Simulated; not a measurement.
# PbF₂: the dielectric function

Fluorocronite (PbF₂), space group Fm3̄m (No. 225), with a = 5.927 Å. The response was computed with PBEsol and spin–orbit coupling, for independent particles, on a mesh of 10 × 10 × 10 k-points with the bands interpolated in between, with Gaussian lines of 0.17 eV full width.

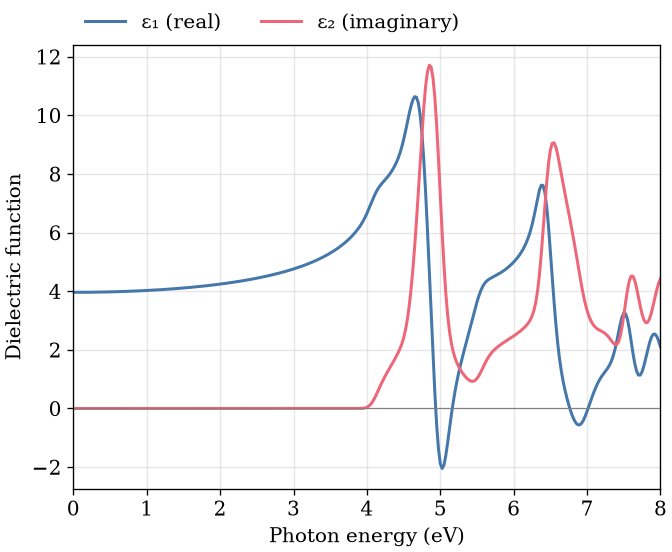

With the ions held still, the dielectric constant at zero frequency is 3.96; its root, 1.99, is the refractive index between the lattice vibrations and the gap. ε₂ is largest at 4.8 eV, where it reaches 11.7, with further clear peaks at 6.5 and 7.6 eV. ε₁ first turns negative at 4.9 eV. The smallest vertical gap is 4.09 eV; what little ε₂ shows below it comes from the line width.

No excitons are included, and in a crystal with so wide a gap they dominate the measured onset. Local fields are left out too. The gap of PBEsol is as a rule too small: direct transitions that show just above it here may need more energy in the real crystal.

Cost of the run (SCF, optical response and bands, PBEsol, spin-orbit, PbF2, 3 atoms, k-mesh 7×7×7, cutoff 420 eV, dense mesh 10×10×10): 48 s of wall time on 4 threads of Arm Neoverse V1, shared host.
